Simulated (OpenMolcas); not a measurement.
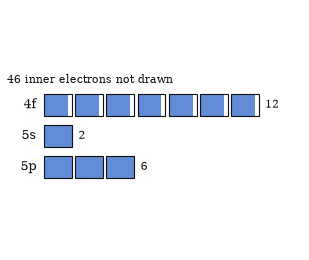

*The outer shells of the leading configuration of the lowest level: a box for each of the 2l + 1 orbitals, shaded by the share of the shell that is filled, with the electron count at the right.*

## Tm³⁺: multiconfigurational calculation (part 1 of 2)

- system: Tm³⁺, among 7 point charges of −0.5 e at 2.79 Å, pentagonal bipyramid (D5h), axial distortion 0.98, whose field is part of the energies.
- method: state-averaged CASSCF, active space 12 electrons in the shell 4f, basis ANO-RCC-VDZP, DKH2 scalar Hamiltonian, spin-orbit coupling by RASSI with atomic mean-field integrals (OpenMolcas)

### Input file
```
&GATEWAY
Coord
1

Tm 0.0 0.0 0.0
Basis=ANO-RCC-VDZP
Group=NoSym
NoMove
AngMom=0.0 0.0 0.0
AMFI
XField
7 Angstrom 0
2.790000 0.000000 0.000000 -0.500000
0.862157 2.653448 0.000000 -0.500000
-2.257157 1.639921 0.000000 -0.500000
-2.257157 -1.639921 0.000000 -0.500000
0.862157 -2.653448 0.000000 -0.500000
0.000000 0.000000 2.734200 -0.500000
0.000000 0.000000 -2.734200 -0.500000
&SEWARD
&RASSCF
FileOrb=start.orb
Symmetry=1
Spin=3
nActEl=12 0 0
Inactive=27
Ras2=7
CIRoot=21 21 1
SDav=21
CIMx=300
Iter=120 100
PrWF=0.3
OrbListing=Nothing
MaxOrb=0
>>> COPY $Project.JobIph JOB001
&RASSCF
FileOrb=start.orb
Symmetry=1
Spin=1
nActEl=12 0 0
Inactive=27
Ras2=7
CIRoot=28 28 1
SDav=28
CIMx=300
Iter=120 100
PrWF=0.3
OrbListing=Nothing
MaxOrb=0
CIOnly
>>> COPY $Project.JobIph JOB002
&RASSI
NrOfJobIphs=2 21 27
1 2 3 4 5 6 7 8 9 10 11 12 13 14 15 16 17 18 19 20 21
1 2 3 4 5 6 7 8 9 10 11 12 13 14 15 16 17 18 19 20 21 22 23 24 25 26 27
IphNames
JOB001
JOB002
EJob
SpinOrbit
DIPRint=1.0
SOCoupling=1000.0
Subsets=2
Property=9
'ANGMOM' 1 'ANGMOM' 2 'ANGMOM' 3 'MLTPL  1' 1 'MLTPL  1' 2 'MLTPL  1' 3
'AMFI' 1 'AMFI' 2 'AMFI' 3
SOProperty=3
'ANGMOM' 1 'ANGMOM' 2 'ANGMOM' 3
```

The file start.orb holds starting orbitals from an earlier step. A driver script formed the levels outside the program, from RASSI's spin-orbit matrix and the active-space energies, averaged over the components of each term or state.

Launched with:
```bash
OMP_NUM_THREADS=1 MOLCAS_MEM=2252 MOLCAS_PROJECT=a pymolcas a.inp > a.log  # once for each step of the input, in one work folder
```

### Log (extracts)
```
--- SEWARD ---
Basis set label: TM.ANO-RCC...7S6P4D2F1G.

      Electronic valence basis set:
      ------------------
      Associated Effective Charge  69.000000 au
      Associated Actual Charge     69.000000 au
      Nuclear Model: Point charge

      Shell  nPrim  nBasis  Cartesian Spherical Contaminant
         s      25       7        X
         p      22       6        X
         d      15       4                 X
         f      11       2                 X
         g       4       1                 X
                  Relativistic Douglas-Kroll-Hess integrals:
                    - DKH order of Hamiltonian: 2
                    - DKH order of Properties : 0
                  Atomic mean-field integrals
--- RASSCF ---
Wave function specifications:
      -----------------------------

      Number of closed shell electrons          54
      Number of electrons in active shells      12
      Max number of holes in RAS1 space          0
      Max nr of electrons in RAS3 space          0
      Number of inactive orbitals               27
      Number of active orbitals                  7
      Number of secondary orbitals              34
      Spin quantum number                      1.0
      State symmetry                             1
Orbital specifications:
      -----------------------

      Symmetry species                           1
                                                 a
      Frozen orbitals                            0
      Inactive orbitals                         27
      Active orbitals                            7
      RAS1 orbitals                              0
      RAS2 orbitals                              7
      RAS3 orbitals                              0
      Secondary orbitals                        34
      Deleted orbitals                           0
      Number of basis functions                 68
      Number of CSFs                            21
      Number of root(s) required                21
      Iter CI   SX   CI       RASSCF       Energy    max ROT     max BLB   max BLB  Level Ln srch  Step   QN
          iter iter root      energy       change     param      element    value   shift minimum  type update
 Nr of preliminary CI iterations:   1
      Total energies have been shifted. Add               -13000.00 au
        1   1    7    0  -555.17316110    0.00E+00  -6.45E-02   28  53 1  4.28E-01*  0.02   0.00    SX    NO
        2   1    8    0  -555.19970420   -2.65E-02*  7.30E-02   33  58 1 -4.37E-01*  0.00   0.00    SX    NO
        3   1    7    0  -555.16550164    3.42E-02*  7.53E-02   31  56 1  5.04E-01*  0.02   0.00    SX    NO
        4   1    8    0  -555.16914939   -3.65E-03*  7.87E-02   33  58 1 -4.76E-01*  0.00   0.00    SX    NO
        5   1    7    0  -555.13546620    3.37E-02*  2.45E-02   33  58 1  5.48E-01*  0.04   0.48    LS   YES
        6   1    7    0  -555.30775893   -1.72E-01*  2.96E-02   31  56 1  2.16E-01*  0.00   1.66    SX   YES
        7   1    7    0  -555.31946298   -1.17E-02* -2.49E-02   33  58 1 -1.68E-01*  0.00   0.55    SX   YES
        8   1    7    0  -555.32330603   -3.84E-03* -2.26E-02   33  58 1  1.55E-01*  0.00   0.53    SX   YES
        9   1    7    0  -555.32630051   -2.99E-03*  2.10E-02   33  58 1 -1.38E-01*  0.00   0.52    SX   YES
       10   1    7    0  -555.32743166   -1.13E-03*  2.00E-02   33  58 1  1.34E-01*  0.00   0.51    SX   YES
       11   1    7    0  -555.32877867   -1.35E-03* -1.92E-02   33  58 1 -1.25E-01*  0.00   0.51    SX   YES
       12   1    7    0  -555.32917569   -3.97E-04* -1.87E-02   33  58 1  1.24E-01*  0.00   0.51    SX   YES
       13   1    7    0  -555.32994680   -7.71E-04* -1.83E-02   33  58 1 -1.18E-01*  0.00   0.51    SX   YES
       14   1    7    0  -555.33005342   -1.07E-04*  1.80E-02   33  58 1  1.19E-01*  0.00   0.50    SX   YES
       15   1    7    0  -555.33056620   -5.13E-04*  1.78E-02   33  58 1 -1.15E-01*  0.00   0.51    SX   YES
       16   1    7    0  -555.33053478    3.14E-05* -1.28E-02   33  58 1  1.16E-01*  0.00   0.50    SX   YES
       17   1    7    0  -555.33823863   -7.70E-03*  3.85E-03   33  58 1 -4.96E-02*  0.00   0.70    QN   YES
       18   1    5    0  -555.34000201   -1.76E-03* -2.95E-05   27  42 1  1.73E-04*  0.00   1.00    QN   YES
       19   1    4    0  -555.34000204   -3.46E-08* -4.21E-06   27  42 1  2.25E-05   0.00   1.15    QN   YES
       20   1    3    0  -555.34000204   -6.35E-10   4.95E-07   28  43 1  8.28E-07   0.00   1.01    QN   YES
      Convergence after 20 iterations
       21   1    3    0  -555.34000204   -3.09E-11   4.95E-07   28  43 1  4.08E-07   0.00   1.01    QN   YES
      Natural orbitals and occupation numbers for root  1
      sym 1:   1.500000   2.000000   1.500000   2.000000   1.500000   2.000000   1.500000
      Natural orbitals and occupation numbers for root  2
      sym 1:   1.500000   2.000000   1.500000   2.000000   1.500000   2.000000   1.500000
      Natural orbitals and occupation numbers for root  3
      sym 1:   1.500000   1.500000   2.000000   2.000000   2.000000   1.500000   1.500000
::    RASSCF root number  1 Total energy: -13555.37638836
::    RASSCF root number  2 Total energy: -13555.37638836
::    RASSCF root number  3 Total energy: -13555.37636033
::    RASSCF root number  4 Total energy: -13555.37636032
::    RASSCF root number  5 Total energy: -13555.37627720
::    RASSCF root number  6 Total energy: -13555.37627720
::    RASSCF root number  7 Total energy: -13555.37611197
::    RASSCF root number  8 Total energy: -13555.37611197
::    RASSCF root number  9 Total energy: -13555.37597622
::    RASSCF root number 10 Total energy: -13555.37597622
::    RASSCF root number 11 Total energy: -13555.37592469
::    RASSCF root number 12 Total energy: -13555.34005701
::    RASSCF root number 13 Total energy: -13555.34005701
::    RASSCF root number 14 Total energy: -13555.34004559
::    RASSCF root number 15 Total energy: -13555.34004166
::    RASSCF root number 16 Total energy: -13555.34004166
::    RASSCF root number 17 Total energy: -13555.33988319
::    RASSCF root number 18 Total energy: -13555.33988319
::    RASSCF root number 19 Total energy: -13555.20758598
::    RASSCF root number 20 Total energy: -13555.20714737
::    RASSCF root number 21 Total energy: -13555.20714737
--- RASSCF ---
Wave function specifications:
      -----------------------------

      Number of closed shell electrons          54
      Number of electrons in active shells      12
      Max number of holes in RAS1 space          0
      Max nr of electrons in RAS3 space          0
      Number of inactive orbitals               27
      Number of active orbitals                  7
      Number of secondary orbitals              34
      Spin quantum number                      0.0
      State symmetry                             1
Orbital specifications:
      -----------------------

      Symmetry species                           1
                                                 a
      Frozen orbitals                            0
      Inactive orbitals                         27
      Active orbitals                            7
      RAS1 orbitals                              0
      RAS2 orbitals                              7
      RAS3 orbitals                              0
      Secondary orbitals                        34
      Deleted orbitals                           0
      Number of basis functions                 68
      Number of CSFs                            28
      Number of root(s) required                28
      Iter CI   SX   CI       RASSCF       Energy    max ROT     max BLB   max BLB  Level Ln srch  Step   QN
          iter iter root      energy       change     param      element    value   shift minimum  type update
 Nr of preliminary CI iterations:   1
        1   1    0    0-13555.25500337    0.00E+00   0.00E+00   32  57 1 -8.02E-03*  0.00   0.00    SX    NO
      Natural orbitals and occupation numbers for root  1
      sym 1:   1.180524   1.909738   1.909738   1.180524   1.909738   1.909738   2.000000
      Natural orbitals and occupation numbers for root  2
      sym 1:   2.000000   1.180524   1.909738   1.180524   1.909738   1.909738   1.909738
      Natural orbitals and occupation numbers for root  3
      sym 1:   1.191524   2.000000   1.847164   1.961312   1.191524   1.961312   1.847164
::    RASSCF root number  1 Total energy: -13555.33526524
::    RASSCF root number  2 Total energy: -13555.33526524
::    RASSCF root number  3 Total energy: -13555.33515589
::    RASSCF root number  4 Total energy: -13555.33515589
::    RASSCF root number  5 Total energy: -13555.33501056
::    RASSCF root number  6 Total energy: -13555.33501056
::    RASSCF root number  7 Total energy: -13555.33498858
::    RASSCF root number  8 Total energy: -13555.33498858
::    RASSCF root number  9 Total energy: -13555.33491737
::    RASSCF root number 10 Total energy: -13555.24898473
::    RASSCF root number 11 Total energy: -13555.24867566
::    RASSCF root number 12 Total energy: -13555.24867566
::    RASSCF root number 13 Total energy: -13555.24852698
::    RASSCF root number 14 Total energy: -13555.24852698
::    RASSCF root number 15 Total energy: -13555.22222831
::    RASSCF root number 16 Total energy: -13555.22222831
::    RASSCF root number 17 Total energy: -13555.22177242
::    RASSCF root number 18 Total energy: -13555.22177241
::    RASSCF root number 19 Total energy: -13555.22153130
::    RASSCF root number 20 Total energy: -13555.22153130
::    RASSCF root number 21 Total energy: -13555.22142870
::    RASSCF root number 22 Total energy: -13555.22142870
::    RASSCF root number 23 Total energy: -13555.22140754
::    RASSCF root number 24 Total energy: -13555.22140375
::    RASSCF root number 25 Total energy: -13555.22140375
::    RASSCF root number 26 Total energy: -13555.22140156
::    RASSCF root number 27 Total energy: -13555.22140156
::    RASSCF root number 28 Total energy: -13555.00000685
```

(Continued in part 2.) Outcome of the run: converged.

Timing: the OpenMolcas run behind this took 8.8 s (wall time) on one thread of Intel Xeon 6975P-C (Granite Rapids). The host was shared with other jobs.
